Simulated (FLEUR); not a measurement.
# CeSb: which magnetic order is lowest, part 3 of 3

A self-consistent run ends on one state, which hangs on the start. Several orders of CeSb are started in FLEUR and their energies compared.

FLEUR MaX-R8.1; PBE with U = 6 eV on Ce f; all-electron FLAPW, Dirac cores, scalar-relativistic bands.

So far, largest spin moment in the muffin-tin sphere (μB): step 2 (run 1 (ferro +)) 1.00; step 3 (start 2: antiferro q=(0,1/2,1/2) +-) 1.01; step 4 (run 3 (antiferro q=(0,0,1/2) +-)) 1.01.

The database entry behind the starting cell differs from later determinations by our own check (about 0.3 % short), so it need not match the best structure at ambient conditions.

### Step 6. Spin–orbit coupling, moments along [001]

Level of this step: PBE with U = 6 eV on Ce f; all-electron FLAPW, Dirac cores, scalar-relativistic bands with spin-orbit coupling (FLEUR).

Spin–orbit coupling ties the spins to the lattice and lets orbital moments form.

A new self-consistent run of the start antiferro q=(0,1/2,1/2) +-, with the moments along z. Here n_mmp_mat seeds f states of whole m by Hund's three rules. The k list default-1 (kpts.xml, not shown) is a Γ-centred 12×6×12 mesh.

The input, inp.xml:

```
<?xml version="1.0" encoding="UTF-8" standalone="no"?>
<fleurInput fleurInputVersion="0.39">
   <comment>
      CeSb
   </comment>
   <calculationSetup>
      <cutoffs Kmax="3.6" Gmax="10.8" GmaxXC="10.8" numbands="134"/>
      <scfLoop itmax="120" minDistance="0.0001" maxIterBroyd="15" imix="Anderson" alpha="0.05" precondParam="0.0" spinf="2.0" sdNocoIR="T"/>
      <coreElectrons ctail="T" frcor="F" kcrel="0" coretail_lmax="0"/>
      <xcFunctional name="pbe" relativisticCorrections="F"/>
      <magnetism jspins="2"/>
      <soc l_soc="T" theta="0.0" phi="0.0" spav="F"/>
      <expertModes spex="0" secvar="F"/>
      <geometryOptimization l_f="F" forcealpha="1.0" forcemix="BFGS" epsdisp="0.00001" epsforce="0.00001"/>
      <ldaU l_linMix="F" mixParam="0.05" spinf="1.0"/>
   </calculationSetup>
   <cell>
      <bzIntegration valenceElectrons="54.0" mode="hist" fermiSmearingEnergy="0.00367493">
         <kPointListSelection listName="default-1"/>
         <xi:include xmlns:xi="http://www.w3.org/2001/XInclude" href="kpts.xml"> </xi:include>
      </bzIntegration>
      <xi:include xmlns:xi="http://www.w3.org/2001/XInclude" href="sym.xml"> </xi:include>
      <bulkLattice scale="1.0">
         <bravaisMatrix>
            <row-1>    0.0000000000000000     6.0461787356576995     6.0461787356576995</row-1>
            <row-2>   12.0923574713153990     0.0000000000000000    12.0923574713153990</row-2>
            <row-3>   12.0923574713153990     6.0461787356576995     6.0461787356576995</row-3>
         </bravaisMatrix>
      </bulkLattice>
   </cell>
   <atomSpecies>
      <species name="Cerium (Ce1.000" element="Ce" atomicNumber="58">
         <mtSphere radius="2.8" gridPoints="925" logIncrement="0.014"/>
         <atomicCutoffs lmax="10" lnonsphr="8"/>
         <electronConfig flipSpins="F">
            <coreConfig>(1s1/2) (2s1/2) (2p1/2) (2p3/2) (3s1/2) (3p1/2) (3p3/2) (4s1/2) (3d3/2) (3d5/2) (4p1/2) (4p3/2) (4d3/2) (4d5/2)</coreConfig>
            <valenceConfig>(5s1/2) (5p1/2) (5p3/2) (6s1/2) (5d3/2) (5d5/2) (4f5/2) (4f7/2)</valenceConfig>
            <stateOccupation state="(5d3/2)" spinUp="0.2" spinDown="0.2"/>
            <stateOccupation state="(5d5/2)" spinUp="0.3" spinDown="0.3"/>
            <stateOccupation state="(4f5/2)" spinUp="0.4285714285714" spinDown="0.0"/>
            <stateOccupation state="(4f7/2)" spinUp="0.5714285714286" spinDown="0.0"/>
         </electronConfig>
         <energyParameters s="6" p="6" d="5" f="4"/>
         <ldaU l="3" U="6.0" J="0.0" l_amf="F"/>
         <lo type="SCLO" l="0" n="5" eDeriv="0"/>
         <lo type="SCLO" l="1" n="5" eDeriv="0"/>
      </species>
      <species name="Cerium (Ce-1.000" element="Ce" atomicNumber="58">
         <mtSphere radius="2.8" gridPoints="925" logIncrement="0.014"/>
         <atomicCutoffs lmax="10" lnonsphr="8"/>
         <electronConfig flipSpins="F">
            <coreConfig>(1s1/2) (2s1/2) (2p1/2) (2p3/2) (3s1/2) (3p1/2) (3p3/2) (4s1/2) (3d3/2) (3d5/2) (4p1/2) (4p3/2) (4d3/2) (4d5/2)</coreConfig>
            <valenceConfig>(5s1/2) (5p1/2) (5p3/2) (6s1/2) (5d3/2) (5d5/2) (4f5/2) (4f7/2)</valenceConfig>
            <stateOccupation state="(5d3/2)" spinUp="0.2" spinDown="0.2"/>
            <stateOccupation state="(5d5/2)" spinUp="0.3" spinDown="0.3"/>
            <stateOccupation state="(4f5/2)" spinUp="0.0" spinDown="0.4285714285714"/>
            <stateOccupation state="(4f7/2)" spinUp="0.0" spinDown="0.5714285714286"/>
         </electronConfig>
         <energyParameters s="6" p="6" d="5" f="4"/>
         <ldaU l="3" U="6.0" J="0.0" l_amf="F"/>
         <lo type="SCLO" l="0" n="5" eDeriv="0"/>
         <lo type="SCLO" l="1" n="5" eDeriv="0"/>
      </species>
      <species name="Antimony (Sb)" element="Sb" atomicNumber="51">
         <mtSphere radius="2.8" gridPoints="925" logIncrement="0.014"/>
         <atomicCutoffs lmax="10" lnonsphr="8"/>
         <electronConfig flipSpins="F">
            <coreConfig>(1s1/2) (2s1/2) (2p1/2) (2p3/2) (3s1/2) (3p1/2) (3p3/2) (4s1/2) (3d3/2) (3d5/2) (4p1/2) (4p3/2)</coreConfig>
            <valenceConfig>(5s1/2) (4d3/2) (4d5/2) (5p1/2) (5p3/2)</valenceConfig>
            <stateOccupation state="(5p1/2)" spinUp="0.500000" spinDown="0.500000"/>
            <stateOccupation state="(5p3/2)" spinUp="1.000000" spinDown="1.000000"/>
         </electronConfig>
         <energyParameters s="5" p="5" d="5" f="4"/>
         <lo type="SCLO" l="2" n="4" eDeriv="0"/>
      </species>
   </atomSpecies>
   <atomGroups>
      <atomGroup species="Cerium (Ce1.000">
         <relPos label="                   1">.0000000000 .0000000000 .0000000000</relPos>
         <force calculate="T" relaxXYZ="TTT"/>
      </atomGroup>
      <atomGroup species="Cerium (Ce-1.000">
         <relPos label="                   2">.0000000000 1.000/2.000 .0000000000</relPos>
         <force calculate="T" relaxXYZ="TTT"/>
      </atomGroup>
      <atomGroup species="Antimony (Sb)">
         <relPos label="                   3">1.000/2.000 .0000000000 1.000/2.000</relPos>
         <force calculate="T" relaxXYZ="TTT"/>
      </atomGroup>
      <atomGroup species="Antimony (Sb)">
         <relPos label="                   4">1.000/2.000 1.000/2.000 1.000/2.000</relPos>
         <force calculate="T" relaxXYZ="TTT"/>
      </atomGroup>
   </atomGroups>
   <output dos="F" band="F" slice="F">
      <bandDOS minEnergy="-.5*Htr" maxEnergy="0.5*Htr" sigma="0.015" storeEVData="T"/>
      <plotting iplot="0" polar="F">
         <plot TwoD="T" vec1="  1.0  0.0  0.0" vec2="  0.0  1.0  0.0" vec3="  0.0  0.0  1.0" zero="  0.0  0.0  0.0" file="plot"/>
      </plotting>
      <moessbauerParams electricFieldGradient="F" isomerShift="F" coreHyperfine="F" valenceHyperfine="F"/>
   </output>
</fleurInput>
```

The input, crystal.txt:

```
CeSb
&input film=F cartesian=F /
0.00000000000  3.19950000000  3.19950000000
6.39900000000  0.00000000000  6.39900000000
6.39900000000  3.19950000000  3.19950000000
1.8897261246
1.0 1.0 1.0

4
58 0.00000000000  0.00000000000  0.00000000000 : 1.000
58 0.00000000000  0.50000000000  0.00000000000 : -1.000
51 0.50000000000  0.00000000000  0.50000000000
51 0.50000000000  0.50000000000  0.50000000000

&soc 0.0000000 0.0000000 /
&kpt div1=12 div2=6 div3=12 gamma=T /
```

The run is started by

```bash
OMP_NUM_THREADS=1 inpgen -f crystal.txt > inpgen.log  # inp.xml is then edited as shown
OMP_NUM_THREADS=1 mpirun -n 4 fleur_MPI > fleur.log
```

Output:

```text
[banner, memory and clock lines left out]
Welcome to FLEUR        (www.flapw.de)
      MaX-Release 8.1          (www.max-centre.eu)

 ========== k-point set info ==========
 Selected k-point list: default-1
 k-point list type: mesh
 12 x 6 x 12
 Number of k points: 436

 [... set-up left out ...]
 Iteration:     1   Distance:      11.97015564 me/bohr^3
 Iteration:     2   Distance:      11.34935836 me/bohr^3
 Iteration:     3   Distance:       2.44955449 me/bohr^3
 Iteration:     4   Distance:       1.21596250 me/bohr^3
 Iteration:     5   Distance:       0.82582177 me/bohr^3
 Iteration:     6   Distance:       0.15941175 me/bohr^3
 Iteration:     7   Distance:       0.13760983 me/bohr^3
 Iteration:     8   Distance:       0.03807165 me/bohr^3
 Iteration:     9   Distance:       0.04948612 me/bohr^3
 Iteration:    10   Distance:       0.05319490 me/bohr^3
 Iteration:    11   Distance:       0.03317976 me/bohr^3

--- out.xml (last complete iteration) ---
<iteration numberForCurrentRun="   11" overallNumber="   11">
         [... left out ...]
         <bandgap value="0.0000000245" units="eV"/>
         <sumValenceSingleParticleEnergies value="-19.5771537109" units="Htr"/>
         <FermiEnergy value="0.2944424521" units="Htr"/>
         [... left out ...]
         <magneticMomentsInMTSpheres units="muBohr">
            <globalMagMoment atomType="1" vec="0.00000   0.00000   0.99762"/>
            <globalMagMoment atomType="2" vec="0.00000   0.00000  -0.99762"/>
            <globalMagMoment atomType="3" vec="0.00000   0.00000   0.00498"/>
            <globalMagMoment atomType="4" vec="0.00000   0.00000  -0.00498"/>
         </magneticMomentsInMTSpheres>
         <orbitalMomentsInMTSpheres units="muBohr">
            <globalMagMoment atomType="1" vec="0.00000   0.00000  -2.88923"/>
            <globalMagMoment atomType="2" vec="0.00000   0.00000   2.88923"/>
            <globalMagMoment atomType="3" vec="0.00000   0.00000  -0.00017"/>
            <globalMagMoment atomType="4" vec="0.00000   0.00000   0.00017"/>
         </orbitalMomentsInMTSpheres>
         [... left out ...]
         <totalEnergy value="   -30698.1383102224" units="Htr">
            <sumOfEigenvalues value="   -18788.6040768424">
               <coreElectrons value="-18769.0269231315"/>
               <valenceElectrons value="-19.5771537109"/>
            </sumOfEigenvalues>
         [... left out ...]
            <freeEnergy value="-30698.1392210332"/>
            <extrapolationTo0K value="-30698.1387656278"/>
         </totalEnergy>
         [... left out ...]
         <ldaUDensityMatrixConvergence>
            <distance spin="1" distance="0.000493"/>
            <distance spin="2" distance="0.000493"/>
         </ldaUDensityMatrixConvergence>
         <densityConvergence units="me/bohr^3">
            <chargeDensity spin="1" distance="0.0198836509"/>
            <chargeDensity spin="2" distance="0.0198842870"/>
            <overallChargeDensity distance="0.0331797622"/>
            <spinDensity distance="0.0219224145"/>
         </densityConvergence>
      </iteration>
```

It took 63 min on 4 MPI ranks of Intel Xeon Platinum 8259CL at 2.50GHz (Skylake/Cascade Lake), shared host; peak memory 3.4 GiB.

The run was cut off at its time limit.

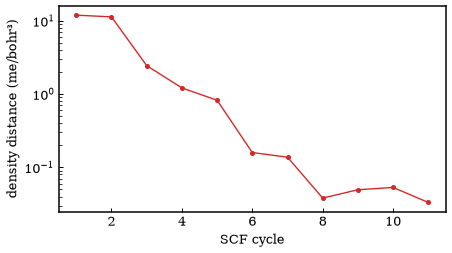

Distance of input and output densities by cycle.

After 11 cycles the density distance stands at 0.033 me/bohr³, above the threshold of 0.0001.

### Step 7. Summary of results

| Property | Result |
| --- | --- |
| lowest state found | antiferromagnetic (typed antiferro q=(0,1/2,1/2) +-) |
| largest site spin moment | 1.01 μB |
| next finished state | antiferromagnetic, 0.256 meV a seeded atom higher |

What this shows: The lowest state found is antiferromagnetic, reached from the start antiferro q=(0,1/2,1/2) +-, with moments up to 1.01 μB. The two lowest states lie so close that the mesh, the functional or spin–orbit coupling could swap them. The self-consistent run with spin–orbit coupling gave no result. This is the lowest of 3 finished starts, no proof of the ground state. Open f shells have many stationary orbital fillings, so the state need not be the lowest, and spin-only moments miss the orbital part.

[Logs and program files are shortened in this print: banners, set-up blocks, solver, clock and traceback lines can be left out without a mark of their own.]

[Logs are printed without paths, hosts, clocks, repeated set-up lines and the standing remarks that a program may print on its own settings, such as how far it seeks lower states.]

[Hosts, paths, dates, database ids (printed as entryN), source tags and the programs' standing remarks are cut or masked in the printed files.]

[Where a cell is said to come from a database of computed structures, the database is the Materials Project.]
